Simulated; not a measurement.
# The self-interstitial S_i (4-fold void) in ZnS (F-43m) at charge +1, part 2 of 2

How does the lattice of ZnS (F-43m) respond to S_i (4-fold void) at charge +1, and which states lie at the filling edge? The model is a cell of 54 host atoms with 1 S put in.

Plane-wave PAW DFT, r2SCAN; relaxation and single points of a defect supercell at fixed charge in a uniform background.

So far: The structure; Relaxation, r2SCAN.

## Step 2: Relaxation, r2SCAN (continued)

Level of this step: plane-wave PAW DFT, r2SCAN; relaxation of all atoms of a defect supercell at fixed charge in a uniform background; PAW set soft_1.

Step by step (22 of 27):

| step | energy less that of the first step (eV) | largest force component (eV/Å) |
| --- | --- | --- |
| 1 | 0.0000 | 1.9188 |
| 2 | -1.3631 | 0.7989 |
| 3 | -1.7361 | 0.6573 |
| 5 | -2.0222 | 1.6708 |
| 6 | -2.3049 | 2.0535 |
| 7 | -2.6090 | 2.2082 |
| 8 | -2.9219 | 2.1040 |
| 10 | -3.5671 | 0.8372 |
| 11 | -3.7588 | 0.2703 |
| 12 | -3.8517 | 0.2081 |
| 13 | -3.8713 | 0.1800 |
| 15 | -3.8751 | 0.3107 |
| 16 | -3.8881 | 0.0401 |
| 17 | -3.8964 | 0.0997 |
| 18 | -3.9176 | 0.3660 |
| 20 | -3.9991 | 0.1929 |
| 21 | -3.9767 | 0.2084 |
| 22 | -4.0087 | 0.0483 |
| 23 | -4.0047 | 0.1016 |
| 25 | -4.0107 | 0.0238 |
| 26 | -4.0103 | 0.0601 |
| 27 | -4.0113 | 0.0087 |

Relaxation steps 15, 21, 23, 26 were tried and not accepted.

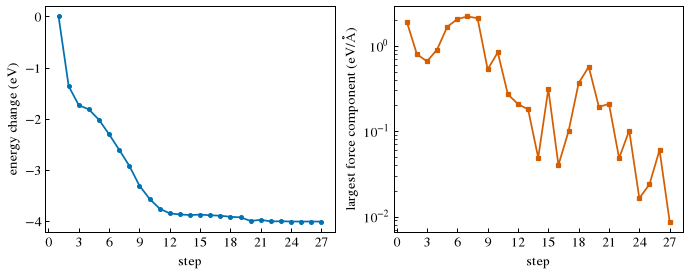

Energy and largest force along the relaxation.

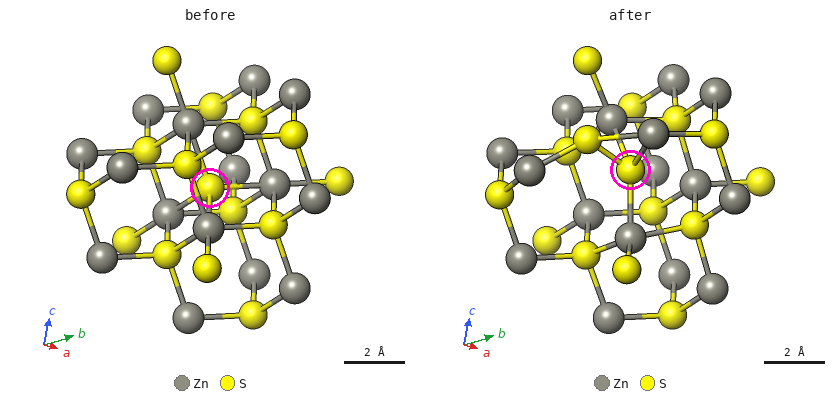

Before and after: the atoms that start within 5 Å of the centre. S55, which moves most, is ringed if it is among them.

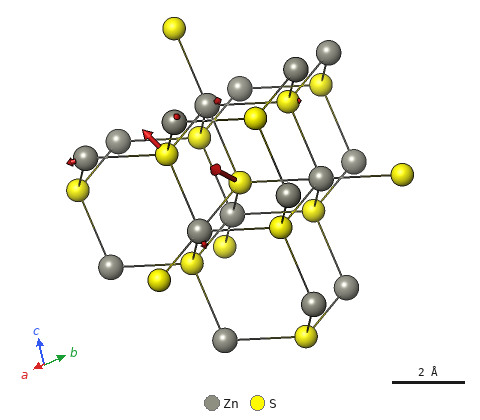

Displacements in the relaxation from the typed sites near the centre, scaled, the mean shift taken out; the longest in the cell stands for 2.07 Å.

The atoms that moved most (Å, from the sites as typed, ahead of the random displacement, the mean shift of all atoms taken out):

| atom | dx | dy | dz | length |
| --- | --- | --- | --- | --- |
| S55 | 0.316 | 1.967 | 0.545 | 2.066 |
| S12 | 0.289 | 0.862 | -0.698 | 1.146 |
| Zn25 | -0.339 | 0.234 | -0.206 | 0.461 |
| Zn35 | -0.243 | -0.219 | 0.194 | 0.380 |
| Zn13 | 0.203 | -0.298 | -0.089 | 0.372 |
| Zn31 | 0.180 | 0.132 | 0.150 | 0.269 |
| S54 | 0.096 | -0.156 | 0.045 | 0.188 |
| Zn5 | 0.009 | -0.117 | 0.010 | 0.118 |

The largest force component ends at 0.0087 eV/Å, within the tolerance of 0.02 eV/Å. The energy fell by 4.01 eV, counted from the randomly displaced start.

Neighbours of S55 at the end:

| atom | distance (Å) |
| --- | --- |
| S12 | 2.018 |
| Zn35 | 2.309 |
| Zn13 | 2.509 |
| Zn31 | 2.693 |
| S16 | 3.020 |
| S54 | 3.299 |
| S18 | 3.307 |
| Zn5 | 3.677 |
| S10 | 3.704 |
| Zn25 | 3.708 |
| Zn23 | 3.711 |

Among the atoms that came to bonding distance: S12–S55 2.02 Å (from 2.70).

## Step 3: Single point on the relaxed structure

The relaxed structure is kept and the sampling changed to a 2×2×2 shifted mesh. This run also reports how far each state near the gap is spread, and the spin density at the nuclei.

The sampling is now a 2×2×2 shifted mesh.

The input, qp1_M1.point/input.yaml:

```yaml
crystal:
  checkpoint: "../qp1_M1.relax.run"
  host: checkpoint
total_charge: 1
basis:
  ecutwfc: 500
  xc_grid: 2
hamiltonian:
  xc: r2scan
  pseudopotentials: { kind: paw, paw: { folder: soft_1 } }
kpoints:
  mp_grid: { grid: [2, 2, 2], shift: [0.5, 0.5, 0.5] }
magnetization:
  spin_polarized: true
  initial_magnetization: 1
  spin_locking: { lock_magnetization: hard }
scf:
  occupations: { method: fermi_dirac, width: 0.01 }
  max_iter: 60
output:
  forces: true
  eigenvalues: true
  charged_corrections:
    epsilon: 6.09
    static_epsilon: 9.21
    defect_position: [0.083333, 0.75, 0.75]
  eigenstates: { localisation: true }
  populations: true
  efg: {}
checkpoint:
  read: "../qp1_M1.relax.run"
  write: "../qp1_M1.point.run"
  compress: false
  write_wavefunctions: false
  write_every: 100000
```

Started as:

```sh
> dft run input.yaml --threads 8 --pin off --max-ram 15073MiB --backend cpu --events-out ev --progress --plain --runs-dir out
```

Numbers of over 12 decimals in the logs are rounded to 6 here.

Log:

```text
[...]
crystal.checkpoint: the structure is that of <dir>, a `relax` run, at its step 27: its result, under r2scan at a charge of 1 e; 55 atoms read, 0 with a starting moment; crystal.structure_sha256 for this input is
[...]
Crystal: 55 atoms, lattice volume = 1057.178 Å³
Basis set: ecut = 500 eV, 26813 PW (Γ), exchange–correlation on 180×180×180 points (8 copies of the dense FFT grid, shifted against one another)
Bands: 301, of which v1, the nominal top of the filled ones, is band 246 counted from 1 (245 counted from 0)
Symmetry: 1 space group operations
[...]
k-points: 4 of 8 (time reversal used)
[...]
Stability of the state it starts from, as read at its close in the collinear treatment: not read, because the mixer in use, unlike msr1, does not test its closes by its own steps (another_mixer); its run was given moments
Starting moments: Σ|m| = 1 μB on 55 of 55 sites; this step starts from the density that it was given
[...]
SCF iter  14: F=-115212.469120 eV  HF=-115212.469120 eV  |F-HF|=1.86e-9  |Δ(HF+E_count)|=   1.05e-8  Δρ=5.10e-7 (↑4.73e-7 ↓5.10e-7)  dr2=7.64e-9  dr2_τ=8.90e-11  dr2_m=1.77e-10  M=1.000 μB ∫|m|=1.153 μB  ethr=3.17e-12  ⟨swp⟩=3.5  Hψ=6372  notcnv=0
SCF 1 converged in 14 iterations: F = -115212.469120 eV  dr2 = 7.64e-9
[...]
this state was not tested for a lower state beside it, because the mixer in use, unlike msr1, does not test its closes by its own steps (another_mixer; see scf.mixing.algorithm and scf.lower_state_search)
SCF converged after 14 iterations
Magnetization: 1.0000 μB (246.0000 up, 245.0000 down)
Absolute magnetization: 1.1552 μB (∫|ρ↑−ρ↓|, with the PAW one-centre terms)
[...]
Per-site moments (μB) at R_I (Å): [(8.520578489535383e-5, 0.956919), (0.017171, 0.946849), (-1.0890372438153779e-5, 0.958097), [... 52 left out ...]
Free energy (F): -115212.469120 eV
[...]
Internal energy: -115212.469120 eV  (E = F + TS)
E sigma→0 (E₀):  -115212.469120 eV
Entropy (-TS):   -0.000000 eV (-0.000 meV/atom)
Fermi energy:    6.070406 (↑ 7.370716, ↓ 6.070406) eV
[...]
--- Forces (eV/Å), atoms counted from 1 ---
  atom   1  Zn     0.01762257     0.05383579     0.05072923
  atom   2  S     -0.05958698     0.03232284    -0.11112414
  [... 2 atoms left out ...]
  atom   5  Zn     0.00090465     0.04003038     0.04267206
  [... 4 atoms left out ...]
  atom  10  S     -0.03438830    -0.02444221    -0.01278631
  [... 2 atoms left out ...]
  atom  13  Zn     0.04383170     0.00991494    -0.01070738
  [... 2 atoms left out ...]
  atom  16  S     -0.00975443    -0.00000325     0.04728974
  atom  17  Zn     0.00845788     0.03838823     0.04321310
  [... 17 atoms left out ...]
  atom  35  Zn     0.00851189    -0.01957875    -0.05157319
  [... 12 atoms left out ...]
  atom  48  S     -0.02915077    -0.01491448    -0.02331278
  [... 3 atoms left out ...]
  atom  52  S     -0.02010665    -0.03260324    -0.02895696
  [... 1 atom left out ...]
  atom  54  S     -0.04740847    -0.00580676     0.01210059
  atom  55  S     -0.00124056     0.13458811    -0.29762142
  max |Σ_I F_I| component: 5.67e-4 eV/Å
--- PAW observables at the nuclei: V_zz in 10²¹ V/m², potentials from the cell's mean, atoms counted from 1 ---
  [... 8 lines on atoms farther from the defect left out ...]
  atom   5  Zn V_zz =    -1.184969   η = 0.0648   by run symmetry: allowed
            electrostatic potential = -3942.630559 V   contact ρ = 169878.072782 e/Å³   contact ρ_s (e/Å³): all electrons -0.015697, valence -0.015181
  [... 8 lines on atoms farther from the defect left out ...]
  atom  10  S  V_zz =    +1.825070   η = 0.5488   by run symmetry: allowed
[...]
atom  13  Zn V_zz =    +8.841342   η = 0.2294   by run symmetry: allowed
[...]
atom  16  S  V_zz =    -2.227224   η = 0.8594   by run symmetry: allowed
[...]
atom  17  Zn V_zz =    -0.770493   η = 0.9972   by run symmetry: allowed
[...]
atom  35  Zn V_zz =    +5.073211   η = 0.3317   by run symmetry: allowed
[...]
atom  48  S  V_zz =    +1.494217   η = 0.2624   by run symmetry: allowed
[...]
atom  52  S  V_zz =    +0.378894   η = 0.0573   by run symmetry: allowed
[...]
atom  54  S  V_zz =    -2.144761   η = 0.8296   by run symmetry: allowed
[...]
atom  55  S  V_zz =   -16.582020   η = 0.9208   by run symmetry: allowed
[...]
--- Charged-cell corrections in eV (Makov–Payne, q = +1.000 e, ε = 6.090 of the electrons, 9.210 with the ions) ---
[...]
E_corr1          = +0.335193  (monopole, q²α_M/2εL)
  F Makov-Payne    = n/a  (the rows are of the electrons' constant alone; dft place-levels tells what screens the charge)
[...]
--- Band table (eV; the first three rows and the last of 8) ---
[...]
[... further k-points left out ...]
--- Löwdin populations: 55 sites ---
  site symbol       q [e]    m [muB]
     0     Zn     10.6694    -0.0003
     1      S      7.0782     0.0270
  [... 2 atoms left out ...]
     4     Zn     10.6697    -0.0001
  [... 4 atoms left out ...]
     9      S      7.1107     0.0188
  [... 2 atoms left out ...]
    12     Zn     10.6742     0.0016
  [... 2 atoms left out ...]
    15      S      7.1046     0.0077
    16     Zn     10.6685    -0.0001
  [... 17 atoms left out ...]
    34     Zn     10.6677     0.0005
  [... 12 atoms left out ...]
    47      S      7.1133     0.0060
  [... 3 atoms left out ...]
    51      S      7.1232    -0.0001
  [... 1 atom left out ...]
    53      S      7.1021     0.0253
    54      S      6.3993     0.3466
  spilling = 0.010637 (of n_electrons = 491.000000)
```

Elapsed: 4.8 min, on 8 threads of Arm Neoverse V2, shared host; peak memory 13 GiB.

Under r2SCAN at a 2×2×2 shifted mesh the largest force component on this structure is 0.32 eV/Å, so it isn't at rest in these settings.

States next to the filling edge at the first k-point, on the run's own zero (eigenstates.tsv). The participation number counts the atoms that a state is spread over, of 55; bands count from 0.

| spin | band | energy (eV) | occupation | participation | largest share on | share |
| --- | --- | --- | --- | --- | --- | --- |
| down | 239 | 5.211 | 1.00 | 42.4 | S32 | 0.04 |
| down | 240 | 5.240 | 1.00 | 40.4 | S38 | 0.04 |
| down | 241 | 5.292 | 1.00 | 42.4 | S32 | 0.04 |
| down | 242 | 5.575 | 1.00 | 12.5 | S12 | 0.21 |
| down | 243 | 5.705 | 1.00 | 40.4 | S14 | 0.04 |
| down | 244 | 5.718 | 1.00 | 37.2 | S12 | 0.07 |
| down | 245 | 6.197 | 0.00 | 4.7 | S12 | 0.34 |
| down | 246 | 8.913 | 0.00 | 52.1 | Zn31 | 0.03 |
| down | 247 | 9.633 | 0.00 | 41.1 | Zn31 | 0.07 |
| down | 248 | 9.689 | 0.00 | 37.3 | Zn25 | 0.06 |
| down | 249 | 9.769 | 0.00 | 41.8 | Zn31 | 0.06 |
| up | 240 | 5.223 | 1.00 | 41.7 | S38 | 0.04 |
| up | 241 | 5.248 | 1.00 | 20.6 | S12 | 0.15 |
| up | 242 | 5.304 | 1.00 | 26.9 | S12 | 0.10 |
| up | 243 | 5.576 | 1.00 | 15.1 | S12 | 0.15 |
| up | 244 | 5.696 | 1.00 | 40.0 | S14 | 0.04 |
| up | 245 | 5.712 | 1.00 | 38.9 | S12 | 0.06 |
| up | 246 | 8.904 | 0.00 | 51.9 | Zn31 | 0.04 |
| up | 247 | 9.615 | 0.00 | 39.7 | Zn31 | 0.06 |
| up | 248 | 9.669 | 0.00 | 36.0 | Zn13 | 0.06 |
| up | 249 | 9.755 | 0.00 | 41.5 | Zn31 | 0.07 |
| up | 250 | 9.814 | 0.00 | 32.1 | S12 | 0.09 |

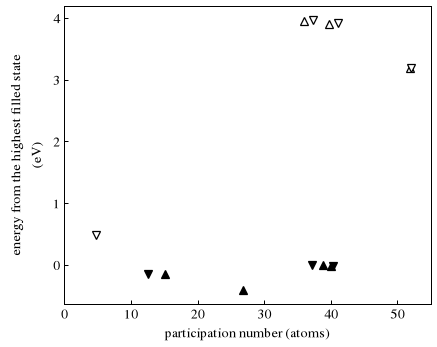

States next to the filling edge at the first k-point: energy against spread. Filled marks are occupied, open marks empty; triangles up and down are the spins.

Under r2SCAN at the first k-point of a 2×2×2 shifted mesh, the highest filled state is spin down, spread over 37 of 55 atoms, and the lowest empty one, 0.48 eV above it, is spin down, spread over 5 of 55 atoms.

Valence electrons by atom (Löwdin), nearest atoms first, with the excess over far atoms of the same element, which can also hold differences between inequivalent host sites (the log counts sites from 0):

| atom | distance from the centre (Å) | electrons | excess |
| --- | --- | --- | --- |
| S55 | 2.07 | 6.399 | -0.717 |
| Zn13 | 2.36 | 10.674 | 0.004 |
| Zn17 | 2.37 | 10.669 | -0.001 |
| Zn5 | 2.42 | 10.670 | 0.000 |
| Zn35 | 2.49 | 10.668 | -0.002 |
| S48 | 2.67 | 7.113 | -0.003 |
| S10 | 2.72 | 7.111 | -0.006 |
| S16 | 2.73 | 7.105 | -0.012 |

The largest moments in the atoms' spheres: S12 0.21, S55 0.17, S8 0.04, S18 0.03, S2 0.02, S54 0.02 μB.

Contact couplings A = (2/3) μ0 ge μB gN μN ρs / (2S h), for each element's most abundant magnetic isotope:

| atom | isotope | distance from the centre (Å) | contact spin density (e/Å³) | A (MHz) |
| --- | --- | --- | --- | --- |
| S12 | 33S | 3.64 | 0.552 | 28.1 |
| S55 | 33S | 2.07 | 0.526 | 26.8 |
| Zn31 | 67Zn | 4.70 | -0.398 | -16.5 |
| S8 | 33S | 5.96 | 0.273 | 13.9 |
| S18 | 33S | 4.67 | 0.240 | 12.2 |
| Zn25 | 67Zn | 4.85 | -0.211 | -8.8 |
| Zn35 | 67Zn | 2.49 | -0.166 | -6.9 |
| Zn13 | 67Zn | 2.36 | -0.159 | -6.6 |
| S44 | 33S | 4.62 | 0.115 | 5.9 |
| S10 | 33S | 2.72 | 0.0949 | 4.8 |

From the caveats of place-levels on the r2SCAN run of this state at a 2×2×2 shifted mesh, each cut to its opening words:

- charge +1 (1 μB): its alignment with the host at atomic sites is doubtful: a part of the defect, S at [0.2425, 0.5055, 0.0311], stands 3.64 Å off the defect's place or the [...]
- charge +1 (1 μB): the far atoms show a dipole or second moment of the defect's charge, for which the correction takes or leaves out 0.063 eV: further moments aren't read, and [...]
- charge +1 (1 μB): flagged: stability check not made

## Step 4: Outcome

| Item | Value |
| --- | --- |
| charge | +1 |
| total moment | 1.00 μB, locked in the input |
| energy gained in the first finished relaxation of this state as set up | 4.01 eV, from the start as set up |
| largest displacement from the places given at the start | 2.07 Å |
| neighbours of S55 | S 2.02, Zn 2.31, Zn 2.51, Zn 2.69, S 3.02, S 3.30, S 3.31 Å |
| correction by place-levels, image charge and alignment (r2SCAN) | 0.37 eV |
| highest filled state at the first k-point | spin down, spread over 37 of 55 atoms |
| lowest empty state at the first k-point | 0.48 eV above it, spin down, spread over 5 of 55 atoms |

In words: At charge +1 the cell relaxes by 4.01 eV from its start (a figure that depends in part on that start) in its first finished relaxation; after the last one (r2SCAN) atoms stand up to 2.07 Å from the places given at the start; at the first k-point the highest filled state is spread over 37 of 55 atoms and the lowest empty one lies 0.48 eV above it. place-levels (r2SCAN) holds charge +1 at 1 μB, and puts (+1/0) at 0.28 eV above the valence top, with a gap of 2.70 eV. The energy fell by 4.011 eV from the randomly displaced start; against the sites as typed, S55 ends farthest off, by 2.07 Å, once the mean shift is taken out. S55 ends 2.07 Å from where it was put, so the defect's name tells the start alone. Against a neutral run at the same places, place-levels reads the difference in charge as narrow (0.98 Å where it is widest against the cell, wide from 1.62 Å); the carrier so read can be that of either run. Limits: r2SCAN makes the gap too small and tends to spread out bound carriers; force components of up to 0.32 eV/Å remain in a run at the final settings.

[Logs are printed without paths, hosts, clocks, repeated set-up lines and the standing remarks that a program may print on its own settings, such as how far it seeks lower states.]

[Hosts, paths, dates, database ids (printed as entryN), source tags and the programs' standing remarks are cut or masked in the printed files.]

[A defect's name tells the site on which it was built; relaxed atoms can leave that site.]

[For some hosts the program warned that the k-mesh of the response run may be too coarse for force constants and the static dielectric constant; such warnings are not shown here.]
